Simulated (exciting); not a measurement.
# The N K absorption edge of WN₂, electron and core hole interacting

WN₂, hexagonal, space group P6₃/mmc (No. 194); a = 2.923 Å and c = 7.761 Å. The N K edge comes from the Bethe–Salpeter equation on LDA bands in exciting, an all-electron program, with 32 empty bands on 5 × 5 × 2 k-points and a Lorentzian half width of 0.45 eV. One curve leaves out the interaction between the excited electron and the core hole.

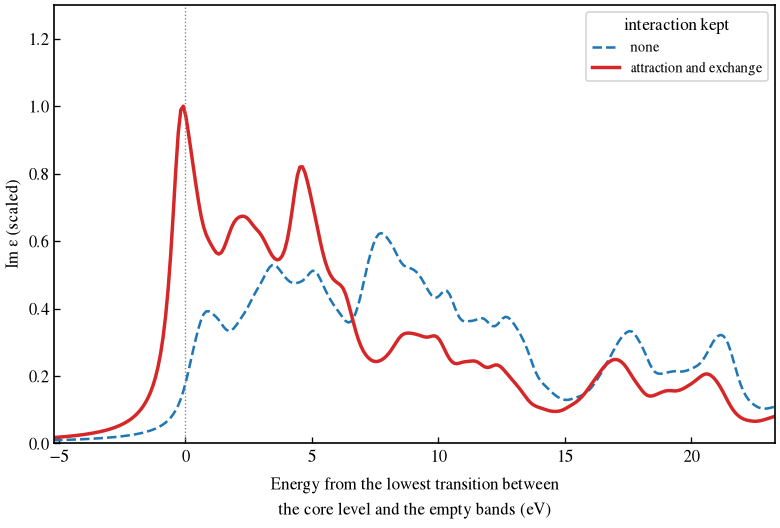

In the range drawn the curve without any interaction is highest at 7.7 eV, the one with the full interaction at −0.1 eV. Of the absorption drawn, the part below 3 eV rises from 15 to 35 %: the attraction between the electron and the hole moves weight down. The first bright line lies 0.2 eV below the plot's zero, too little on such a mesh to tell whether the core hole binds the electron. On 50 k-points such energies aren't converged. Fine structure above the first lines is partly a ripple of the mesh. The computed onset is no measured edge energy, so only energy differences are shown. Whether WN₂ takes this structure at room conditions isn't tested here.

Measured cost of this study's runs, whether or not they are used above (exciting, LDA, LAPW, WN2, 6 atoms), on shared hosts:

| run | k-mesh | empty bands | hardware | runs | wall time |
| --- | --- | --- | --- | --- | --- |
| SCF | 6×6×2 | – | 4 MPI ranks of Arm Neoverse V1 | 2 | 3 to 5.3 min each |
| core-level BSE | 5×5×2 | 32 | 4 MPI ranks of Arm Neoverse V1 | 1 | 17 min |
| independent-particle core spectrum, from stored matrix elements | 5×5×2 | 32 | 4 threads of Arm Neoverse V1 | 1 | 3 s |

Each time is that of one step. Some steps read the files of earlier runs, which need not all be listed here.
